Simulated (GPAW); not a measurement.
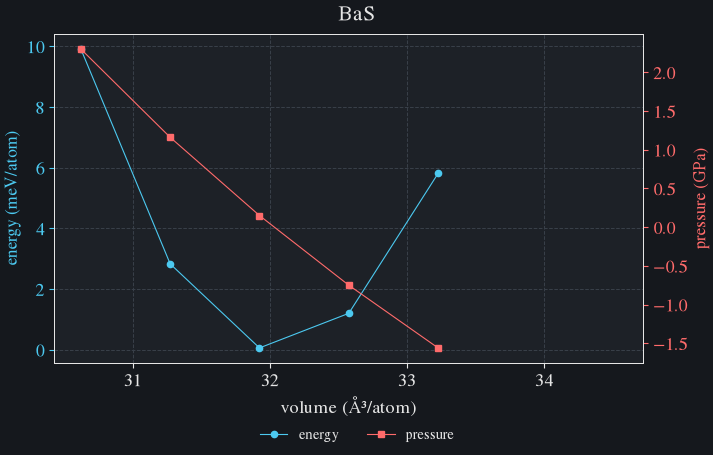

The figure shows the energy and pressure against volume for BaS, space group Fm-3m (No. 225).

Starting cell:
```yaml
crystal:
  lattice:
    - [0.00000, 3.19375, 3.19375]
    - [3.19375, 0.00000, 3.19375]
    - [3.19375, 3.19375, 0.00000]
  atoms:
    - { symbol: Ba, position: [0.00000, 0.00000, 0.00000] }
    - { symbol: S, position: [0.50000, 0.50000, 0.50000] }
```

Method: PAW DFT in plane waves, on a grid or in atomic orbitals, no spin polarisation; energies at scaled volumes of the given cell, shape and fractions fixed, counted from the fit's minimum, third-order Birch-Murnaghan fit (GPAW 26.7.0). Level: PBEsol.

- k mesh: 7×7×7
- occupations: Fermi–Dirac
- smearing width: 0.05 eV
- potentials: PAW data sets made by gpaw setup for the functional
- wave cutoff: 600 eV
- program settings: basis pw

The points at volume 33.88 Å³/atom and 34.53 Å³/atom are left out of the plot. What values does the calculation give there?

```
volume (Å³/atom)  energy (meV/atom)  pressure (GPa)
           33.88              13.53           -2.28
           34.53              24.04           -2.93
```

Cost: the PBEsol equation of state behind this (2 atoms in its input) took 84 s of wall time on one thread of Arm Neoverse V2. The host was shared with other jobs.
